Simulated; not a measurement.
# PbS: properties of a relaxed candidate

This session takes a relaxed cell of PbS and sets out to compute bands, density of states and charges, tighten the relaxation, test it by its phonons, get the carriers' masses and see how the gap depends on the functional.

Program: an electronic-structure code. Level of theory: DFT PBE, scalar-relativistic, plane waves, PAW, unless a step names another level. These are calculated values, not measurements.

1 further run of the same task is left out (it didn't finish).

### Step 1. The starting structure

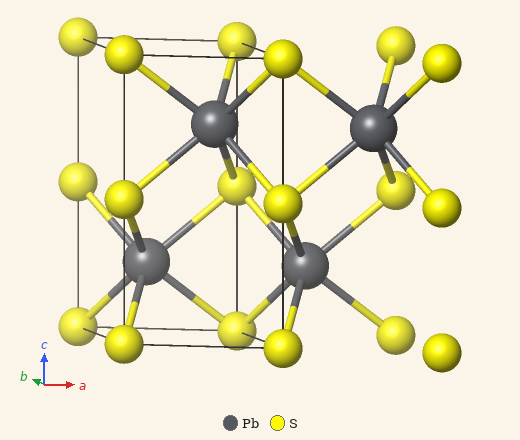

Start, viewed slightly off an axis; lead dark grey, sulfur yellow. 2×1×1 cells are drawn. Atoms on the faces are drawn again on the opposite ones.

Coordinates:

```
CELL_PARAMETERS angstrom
4.12857 0.00000 0.00000
-2.06428 3.57545 0.00000
0.00000 0.00000 7.35627
ATOMIC_POSITIONS crystal
Pb 0.66667 0.33333 0.75000
Pb 0.33333 0.66667 0.25000
S 0.00000 0.00000 0.00000
S 0.00000 0.00000 0.50000
```

It is the end of an earlier relaxation with the same method, from a generated guess; it is a trial structure. At a tolerance of 0.02 Å it has space group P6_3/mmc (No. 194); it has 27.15 Å³/atom, an uncorrected energy of -0.47 eV/atom over the elements.

### Step 2. Electronic structure at the relaxed geometry

Contents of input.yaml:

```yaml
crystal:
  lattice:
    - [4.1285688056, 0.0, 0.0]
    - [-2.0642844028, 3.5754454669, 0.0]
    - [0.0, 0.0, 7.3562728277]
  atoms:
    - { symbol: Pb, position: [0.6666666667, 0.3333333333, 0.75] }
    - { symbol: Pb, position: [0.3333333333, 0.6666666667, 0.25] }
    - { symbol: S, position: [0.0, 0.0, 0.0] }
    - { symbol: S, position: [0.0, 0.0, 0.5] }
basis:
  ecutwfc: 420
kpoints:
  mp_grid: { grid: [12, 12, 6] }
  band_path:
    path:
      - [[0.0, 0.0, 0.0], [0.5, 0.0, 0.0], [0.33333333, 0.33333333, 0.0], [0.0, 0.0, 0.0], [0.0, 0.0, 0.5], [0.5, 0.0, 0.5], [0.33333333, 0.33333333, 0.5], [0.0, 0.0, 0.5]]
      - [[0.5, 0.0, 0.5], [0.5, 0.0, 0.0]]
      - [[0.33333333, 0.33333333, 0.5], [0.33333333, 0.33333333, 0.0]]
    npoints: 14
hamiltonian:
  xc: pbe
scf:
  occupations: { method: gaussian, width: 0.01 }
  n_extra_bands: 10
output:
  forces: true
  stress: true
  eigenvalues: true
  populations: true
  dos: { projected: true, de: 0.02, nscf_kmesh: { grid: [15, 15, 8] } }
  bader: true
  write_density: true
  write_potential: true
  elf: true
  volumetric_format: npy
```

Launch:

```sh
dft run input.yaml --threads 1 --pin off --max-ram 2560MiB --backend cpu --events-out ev --progress --plain --runs-dir out
```

What it wrote:

```text
Warning: RAYON_NUM_THREADS=1 ignored (pool sized by the plan → 1); use --threads N
scf.n_extra_bands = 10 over 20 filled bands (N_el = 40.0): the run solves 30 bands
Engine: dft, aarch64-unknown-linux-gnu
Pseudopotentials: kind: paw
Pseudopotential: Pb, paw, valence charge 14, recommended cutoff 420 eV (normal), Pb.paw
Pseudopotential: S, paw, valence charge 6, recommended cutoff 420 eV (normal), S.paw
Functional definition: PBE
  parameter kappa = 0.804
  parameter beta = 0.06672455060314922
  exchange = pbe_x(kappa = kappa, mu = beta*pi^2/3)
  correlation = pbe_c(beta = beta)
Crystal: 4 atoms, lattice volume = 108.589 Å³
Basis set: ecut = 420 eV, 2101 PW (Γ), exchange–correlation on 60×60×100 points (8 copies of the dense FFT grid, shifted against one another)
Bands: 30, of which v1, the nominal top of the filled ones, is band 20 counted from 1 (19 counted from 0)
Symmetry: 24 space group operations
Space group: P63/mmc (ITA 194), of the structure as read, at distance tolerance 4.8e-5 Å
k-points: 76 of 864
Non-local potential: Pb, projectors of the file, l = 0: 2, l = 1: 2, l = 2: 2, l = 3: 2
Non-local potential: S, projectors of the file, l = 0: 2, l = 1: 2, l = 2: 2
PAW form: soft (Blöchl's): semilocal exchange-correlation on the pseudo side does not see the compensation charge
PAW one-centre angular grid: Pb, 590 points (default); XC on 64 Gauss nodes
PAW one-centre angular grid: S, 110 points (default); XC on 64 Gauss nodes
Initial density: superposition of atomic densities (neutral atoms: chi_scale 0, normalization atom), corrected by the library's trained network
Initial wavefunctions: pseudopotential atomic-orbital guess
Functional: x = pbe(κ = 0.804, μ = 0.2195149727645171), c = pbe(β = 0.06672455060314922)
SCF iter   1: F=—  HF=-25618.814487 eV  |F-HF|=—  |Δ(HF+E_count)|=         —  Δρ=7.65e-4  dr2=3.54e-4  ethr=1.77e-3  ⟨swp⟩=7.3  Hψ=11674  notcnv=0  defer=20
preconditioner: auto → Resta (q_TF=auto, 2.310 Å⁻¹)  ε∞=2.9  [insulator: Δε(μ)=0.255 eV  Ē_g=16.255 eV  σ=0.010 eV  W_gap=1.00  n_scr=22 (ndim 8)  ℏωp=22.5 eV  f_vac=0.004  D(μ)=0.00/eV (n_scr^D=0)  ε∞_Penn≈2.9]
SCF iter   2: F=—  HF=-25618.812369 eV  |F-HF|=—  |Δ(HF+E_count)|=   2.12e-3  Δρ=5.18e-4  dr2=2.50e-4  ethr=8.85e-7  ⟨swp⟩=2.9  Hψ=5185  notcnv=0  defer=255
SCF iter   3: F=—  HF=-25618.812617 eV  |F-HF|=—  |Δ(HF+E_count)|=   2.48e-4  Δρ=1.81e-4  dr2=3.36e-5  ethr=6.25e-7  ⟨swp⟩=2.3  Hψ=3822  notcnv=0  defer=255
SCF iter   4: F=—  HF=-25618.812723 eV  |F-HF|=—  |Δ(HF+E_count)|=   1.06e-4  Δρ=7.41e-5  dr2=4.78e-6  ethr=8.41e-8  ⟨swp⟩=2.0  Hψ=3872  notcnv=0  defer=255
SCF iter   5: F=—  HF=-25618.812722 eV  |F-HF|=—  |Δ(HF+E_count)|=   9.78e-7  Δρ=2.13e-5  dr2=5.22e-7  ethr=1.20e-8  ⟨swp⟩=2.1  Hψ=3242  notcnv=0  defer=255
SCF iter   6: F=-25618.812722 eV  HF=-25618.812722 eV  |F-HF|=3.91e-8  |Δ(HF+E_count)|=   1.67e-7  Δρ=6.53e-6  dr2=4.91e-8  ethr=2.50e-10  ⟨swp⟩=12.9  Hψ=16710  notcnv=0
SCF 1 converged in 6 iterations: F = -25618.812722 eV  dr2 = 4.91e-8
NSCF: frozen V_eff on 129 k-points
NSCF: frozen V_eff on 135 k-points
SCF converged after 6 iterations
Free energy (F): -25618.812722 eV
Harris-Foulkes:  -25618.812722 eV  (|F-HF|=3.91e-8)
Internal energy: -25618.812722 eV  (E = F + TS)
E sigma→0 (E₀):  -25618.812722 eV
Fermi energy:    7.769233 eV
--- Per-component energies (eV) ---
  E_band       = -129.396582
  E_kinetic    = 785.275046
  E_local      = -2506.468731  (includes V_loc(G=0)·N_el)
  E_nonlocal   = 756.834568
  E_hartree    = 972.698690
  E_xc         = -636.142414
  E_vxc        = -439.748879  (∫ρ·V_xc dr)
  E_paw        = -22006.675396  (= ΣΔE_a)
  E_vpaw       = -670.673565  (= ΣTr[D̂ρ^β])
  E_aug_tail   = 0.000101  (compensation charges beyond the density's cutoff)
  E_ewald      = -2984.334585
  E_smearing   = -0.000000  (= −TS)
  E_closure    = -0.000000  (closes the sum)
  Σ components = -25618.812722   (vs F -25618.812722, Δ=0.00e0)
--- Forces (eV/Å), atoms counted from 1 ---
  atom   1  Pb     0.00000000     0.00000000     0.00000000
  atom   2  Pb     0.00000000    -0.00000000     0.00000000
  atom   3  S      0.00000000    -0.00000000     0.00000000
  atom   4  S      0.00000000    -0.00000000     0.00000000
  max |Σ_I F_I| component: 1.16e-18 eV/Å
--- Stress (GPa, compression-positive) ---
       -0.047706       0.000000       0.000000
        0.000000      -0.047706       0.000000
        0.000000       0.000000      -0.020330
  P = ⅓ Tr σ = -0.0386 GPa (-0.386 kbar)
--- Band table (eV; the first three rows and the last of 76) ---
  k-point 0: bands = ["-8.9998", "-8.9998", "-8.9927", "-8.9927", "-8.9601", "-8.9508", "-8.9382", "-8.9382", "-8.9240", "-8.9240", "-5.3889", "-4.2141", "-1.0931", "1.6139", "5.9007", "6.0209", "6.0209", "6.6371", "6.6371", "7.6418", "9.0465", "10.3603", "10.3603", "12.8093", "12.8093", "13.2185", "13.3404", "15.0595", "15.3688", "15.3688"]
  k-point 1: bands = ["-8.9996", "-8.9996", "-8.9934", "-8.9934", "-8.9594", "-8.9513", "-8.9369", "-8.9369", "-8.9246", "-8.9246", "-5.3339", "-4.3366", "-0.8866", "1.4301", "5.9708", "6.0538", "6.0538", "6.5838", "6.5838", "7.3721", "9.4124", "10.4899", "10.4899", "12.5461", "12.5461", "12.6686", "13.8840", "15.1414", "15.4804", "15.4804"]
  k-point 2: bands = ["-8.9990", "-8.9990", "-8.9953", "-8.9953", "-8.9575", "-8.9529", "-8.9337", "-8.9337", "-8.9266", "-8.9266", "-5.1732", "-4.6172", "-0.3664", "0.9432", "6.1481", "6.1481", "6.1731", "6.4501", "6.4501", "6.9101", "10.1550", "10.8490", "10.8490", "11.8835", "11.9794", "11.9794", "14.7597", "15.3629", "15.8025", "15.8025"]
  k-point 75: bands = ["-9.0080", "-9.0080", "-8.9660", "-8.9660", "-8.9628", "-8.9628", "-8.9628", "-8.9628", "-8.9112", "-8.9112", "-3.8603", "-3.8603", "-0.1020", "-0.1020", "3.7198", "3.7198", "4.9316", "4.9316", "6.8664", "6.8664", "8.9317", "8.9317", "12.2002", "12.2002", "12.2700", "12.2700", "15.0645", "15.0645", "17.4779", "17.4779"]
--- Löwdin populations: 4 sites ---
  site symbol       q [e]
     0     Pb     13.4727
     1     Pb     13.4727
     2      S      6.4688
     3      S      6.4688
  spilling = 0.002924 (of n_electrons = 40.000000)
--- Bader charges: 4 sites ---
  site symbol  charge [e]  shift [e]
     0     Pb      0.9893     0.0000
     1     Pb      0.9894     0.0000
     2      S     -0.9894     0.0000
     3      S     -0.9893     0.0000
  estimated error of the sums over rays = 2.4e-4 e
```

It took 59 s on 1 thread of Arm Neoverse V1, shared host; peak memory 0.53 GiB.

Site by site:

```tsv
atom	Löwdin electrons	Bader charge (e)	Bader volume (Å³)
Pb1	13.47	+0.99	26.2
Pb2	13.47	+0.99	26.2
S3	6.47	-0.99	28.0
S4	6.47	-0.99	28.0
```

bands.tsv at the labelled points (eV, zero at the valence-band top; the bands nearest the gap):

| point | band 17 | band 18 | band 19 | band 20 | band 21 | band 22 | band 23 | band 24 |
| --- | --- | --- | --- | --- | --- | --- | --- | --- |
| Γ | -1.62 | -1.00 | -1.00 | 0.00 | 1.40 | 2.72 | 2.72 | 5.17 |
| M | -2.67 | -1.30 | -0.75 | -0.01 | 0.26 | 1.99 | 2.26 | 4.13 |
| K | -3.00 | -2.49 | -2.49 | -0.67 | 2.29 | 2.67 | 2.67 | 4.38 |
| Γ | -1.62 | -1.00 | -1.00 | 0.00 | 1.40 | 2.72 | 2.72 | 5.17 |
| A | -1.35 | -1.35 | -1.15 | -1.15 | 3.37 | 3.37 | 3.73 | 3.73 |
| L | -2.12 | -2.12 | -1.97 | -1.97 | 2.26 | 2.26 | 3.90 | 3.90 |
| H | -2.71 | -2.71 | -0.78 | -0.78 | 1.29 | 1.29 | 4.56 | 4.56 |
| A | -1.35 | -1.35 | -1.15 | -1.15 | 3.37 | 3.37 | 3.73 | 3.73 |
| L | -2.12 | -2.12 | -1.97 | -1.97 | 2.26 | 2.26 | 3.90 | 3.90 |
| M | -2.67 | -1.30 | -0.75 | -0.01 | 0.26 | 1.99 | 2.26 | 4.13 |
| H | -2.71 | -2.71 | -0.78 | -0.78 | 1.29 | 1.29 | 4.56 | 4.56 |
| K | -3.00 | -2.49 | -2.49 | -0.67 | 2.29 | 2.67 | 2.67 | 4.38 |

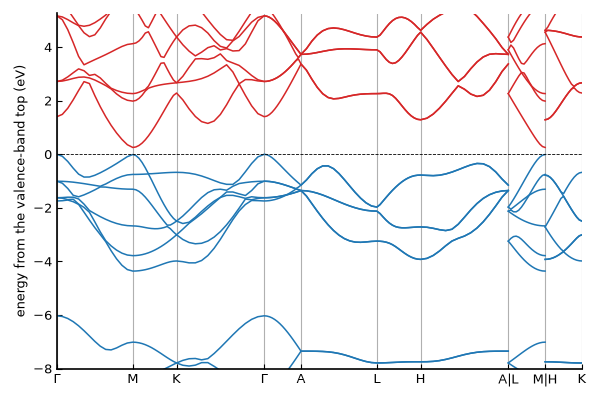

Bands along the path; filled bands blue, empty bands red. Deeper bands lie below the window drawn.

Counts of states by energy window (eV from the valence-band top), total and by projection:

```
from  to  total  Pb 6s  Pb 6p  S 3p
  -8  -7   3.02   2.30   0.06  0.43
  -7  -6   0.30   0.20   0.00  0.03
  -6  -5   0.00   0.00   0.00  0.00
  -5  -4   0.22   0.00   0.08  0.13
  -4  -3   2.67   0.06   0.88  1.66
  -3  -2   3.19   0.09   0.78  2.25
  -2  -1   3.70   0.18   0.53  2.92
  -1   0   2.22   0.30   0.16  1.71
   0   1   0.14   0.00   0.09  0.02
   1   2   1.37   0.02   0.96  0.23
   2   3   2.75   0.03   2.02  0.43
   3   4   3.12   0.02   2.19  0.60
   4   5   2.81   0.01   1.92  0.63
   5   6   1.86   0.00   1.13  0.46
```

A further 25 or so states lie below the table's range.

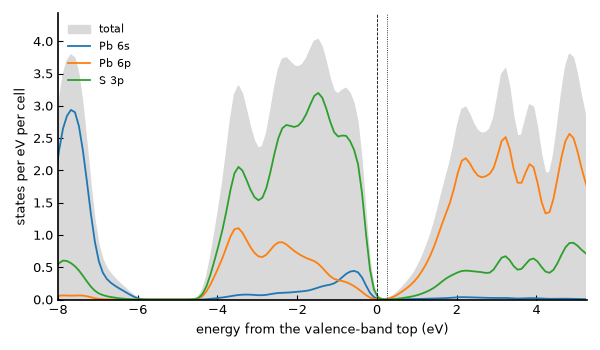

Total and projected density of states, smoothed over about 0.40 eV. The dotted line marks the lowest empty level found on the path.

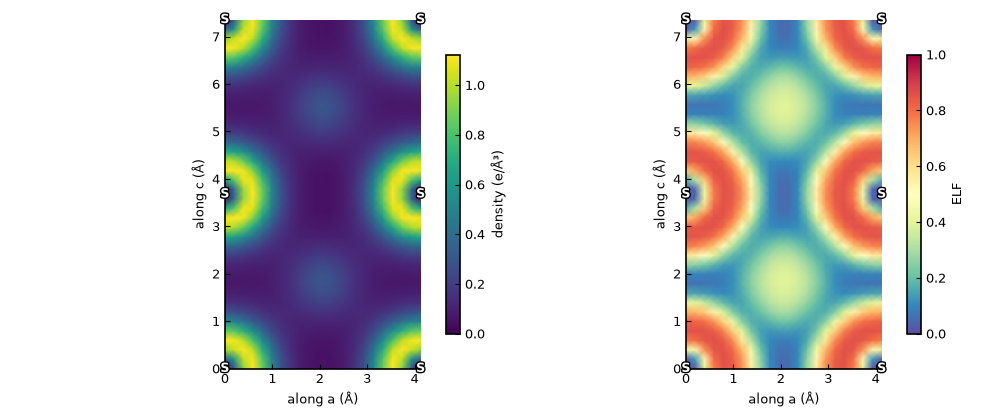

Density (left) and ELF (right) in a lattice plane of the grid's cell (edges 4.13 and 7.36 Å, at 0.000 of the third edge), which holds S. Only atoms in the plane are labelled. Both are smooth fields of the valence electrons: close to the nuclei they are not physical.

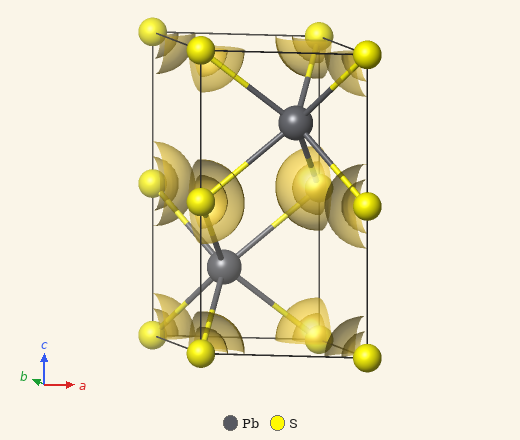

Surface of ELF = 0.81, drawn in one cell.

Outside the cores ELF peaks at 0.87 in the shell around S, 0.8 Å from S.

### Step 3. Variant: occupations.method tetrahedron_uncorrected, width left out

Contents of input.yaml:

```yaml
crystal:
  lattice:
    - [4.1285688056, 0.0, 0.0]
    - [-2.0642844028, 3.5754454669, 0.0]
    - [0.0, 0.0, 7.3562728277]
  atoms:
    - { symbol: Pb, position: [0.6666666667, 0.3333333333, 0.75] }
    - { symbol: Pb, position: [0.3333333333, 0.6666666667, 0.25] }
    - { symbol: S, position: [0.0, 0.0, 0.0] }
    - { symbol: S, position: [0.0, 0.0, 0.5] }
basis:
  ecutwfc: 420
kpoints:
  mp_grid: { grid: [12, 12, 6] }
hamiltonian:
  xc: pbe
scf:
  occupations: { method: tetrahedron_uncorrected }
output:
  forces: true
  eigenvalues: true
  stress: true
```

Launch:

```sh
dft run input.yaml --threads 1 --pin off --max-ram 2560MiB --backend cpu --events-out ev --progress --plain --runs-dir out
```

What it wrote, shortened:

```text
Warning: RAYON_NUM_THREADS=1 ignored (pool sized by the plan → 1); use --threads N
[...]
[... 4 set-up lines as earlier in the session ...]
[...]
Crystal: 4 atoms, lattice volume = 108.589 Å³
Basis set: ecut = 420 eV, 2101 PW (Γ), exchange–correlation on 60×60×100 points (8 copies of the dense FFT grid, shifted against one another)
Bands: 24, of which v1, the nominal top of the filled ones, is band 20 counted from 1 (19 counted from 0)
[... 2 set-up lines as earlier in the session ...]
k-points: 76 of 864
[...]
SCF iter   1: F=—  HF=-25618.813928 eV  |F-HF|=—  |Δ(HF+E_count)|=         —  Δρ=7.51e-4  dr2=3.55e-4  ethr=1.77e-3  ⟨swp⟩=6.9  Hψ=9058  notcnv=0
[...]
SCF iter   6: F=-25618.812722 eV  HF=-25618.812722 eV  |F-HF|=3.21e-8  |Δ(HF+E_count)|=   7.03e-8  Δρ=7.79e-6  dr2=5.71e-8  ethr=2.50e-10  ⟨swp⟩=3.3  Hψ=8625  notcnv=0
[...]
SCF converged after 6 iterations
Free energy (F): -25618.812722 eV
[...]
E sigma→0 (E₀):  -25618.812722 eV
Fermi energy:    7.641852 eV
[...]
--- Forces (eV/Å), atoms counted from 1 ---
  atom   1  Pb    -0.00000000     0.00000000     0.00000000
  atom   2  Pb    -0.00000000    -0.00000000     0.00000000
  atom   3  S     -0.00000000     0.00000000    -0.00000000
  atom   4  S      0.00000000    -0.00000000     0.00000000
[...]
--- Stress (GPa, compression-positive) ---
       -0.047364      -0.000000       0.000000
        0.000000      -0.047364       0.000000
        0.000000       0.000000      -0.020016
  P = ⅓ Tr σ = -0.0382 GPa (-0.382 kbar)
--- Band table (eV; the first three rows and the last of 76) ---
[... band rows left out ...]
[...]
```

It took 11 s on 1 thread of Arm Neoverse V1, shared host; peak memory 0.43 GiB.

```tsv
run	ending	energy change	pressure (GPa)	gap (eV)	force (eV/Å)	cycles	time
step 2	converged	0	0.0	0.26	0.00	6	59 s
variant	converged	0.0 meV/atom (σ→0)	0.0	0.26	0.00	6	11 s
```

The changed input (smearing) leaves the energy the same to the digits printed.

### Step 4. A stricter relaxation, on the response runs' mesh and smearing

Contents of input.yaml:

```yaml
crystal:
  lattice:
    - [4.1285688056, 0.0, 0.0]
    - [-2.0642844028, 3.5754454669, 0.0]
    - [0.0, 0.0, 7.3562728277]
  atoms:
    - { symbol: Pb, position: [0.6666666667, 0.3333333333, 0.75] }
    - { symbol: Pb, position: [0.3333333333, 0.6666666667, 0.25] }
    - { symbol: S, position: [0.0, 0.0, 0.0] }
    - { symbol: S, position: [0.0, 0.0, 0.5] }
basis:
  ecutwfc: 420
kpoints:
  mp_grid: { grid: [12, 12, 6] }
hamiltonian:
  xc: pbe
scf:
  occupations: { method: fixed }
output:
  forces: true
  stress: true
  eigenvalues: true
relax:
  adjacent_minimum: "off"
  f_tol: 0.001
  max_steps: 60
  cell: { stress_tol: 0.01 }
```

Launch:

```sh
dft run input.yaml --threads 1 --pin off --max-ram 2560MiB --backend cpu --events-out ev --progress --plain --runs-dir out
```

What it wrote, shortened:

```text
Warning: RAYON_NUM_THREADS=1 ignored (pool sized by the plan → 1); use --threads N
[...]
[... 4 set-up lines as earlier in the session ...]
[...]
Crystal: 4 atoms, lattice volume = 108.589 Å³
Basis set: ecut = 420 eV, 2101 PW (Γ), exchange–correlation on 60×60×100 points (8 copies of the dense FFT grid, shifted against one another)
Bands: 24, of which v1, the nominal top of the filled ones, is band 20 counted from 1 (19 counted from 0)
[... 2 set-up lines as earlier in the session ...]
k-points: 76 of 864
[...]
SCF iter   1: F=—  HF=-25618.813933 eV  |F-HF|=—  |Δ(HF+E_count)|=         —  Δρ=7.50e-4  dr2=3.51e-4  ethr=1.77e-3  ⟨swp⟩=4.9  Hψ=7267  notcnv=0  defer=127
[...]
  atom   4  S      0.00000000    -0.00000000    -0.00000000
[...]
--- Stress (GPa, compression-positive) ---
       -0.000190       0.000000       0.000000
        0.000000      -0.000190       0.000000
        0.000000       0.000000      -0.000341
  P = ⅓ Tr σ = -0.0002 GPa (-0.002 kbar)
--- Band table (eV; the first three rows and the last of 76) ---
[... band rows left out ...]
[...]
--- Relaxed structure (3 steps of the walk, 3 accepted, 1 SCFs on fresh bases) ---
  F+E_penalty+E_count = -25618.81273385 eV   max|allowed force component| = 1.388e-17 eV/Å   (the final SCF, on the basis selected at the relaxed cell)
  cell:  # Å, volume = 108.4994 Å³
    - [4.12667305675746, 0.0, 0.0]
    - [-2.06333652837873, 3.573803700264743, 0.0]
    - [0.0, 0.0, 7.356932082460343]
  atoms:
    - { symbol: Pb, position: [0.6666666666666667, 0.3333333333333333, 0.75] }
    - { symbol: Pb, position: [0.3333333333333333, 0.6666666666666667, 0.25] }
    - { symbol: S, position: [5.100121681390823e-35, -1.720117535121018e-35, 0.0] }
    - { symbol: S, position: [5.137975589548932e-35, -1.6990763420308525e-35, 0.5] }
```

Run time: 43 s. Hardware: 1 thread of Arm Neoverse V1, shared host; peak memory 0.45 GiB.

Step by step:

| step | E - E(step 1) (eV/cell) | largest force component (eV/Å) | pressure (GPa) | volume (Å³) |
| --- | --- | --- | --- | --- |
| 1 | 0.0000 | 0.0000 | -0.04 | 108.59 |
| 2 | 0.0000 | 0.0000 | 0.02 | 108.46 |
| 3 | 0.0000 | 0.0000 | 0.00 | 108.50 |
| 4 | 0.0000 | 0.0000 | 0.00 | 108.50 |

Step 1 is the start. Step 4 repeats the geometry before it on a plane-wave basis chosen anew for that cell, so its energy need not be comparable with the rows above.

|  | before | after | change |
| --- | --- | --- | --- |
| a (Å) | 4.129 | 4.127 | 0.0 % |
| b (Å) | 4.129 | 4.127 | 0.0 % |
| c (Å) | 7.356 | 7.357 | 0.0 % |
| volume (Å³/atom) | 27.15 | 27.12 | -0.1 % |
| shortest distance (Å) | 3.011 | 3.010 | 0.0 % |
| space group (0.01 Å) | P6_3/mmc | P6_3/mmc | same |

Forces and stress were held to the start's 24 operations: a distortion of lower symmetry was not tested.

(Part 1 of 2 ends here.)
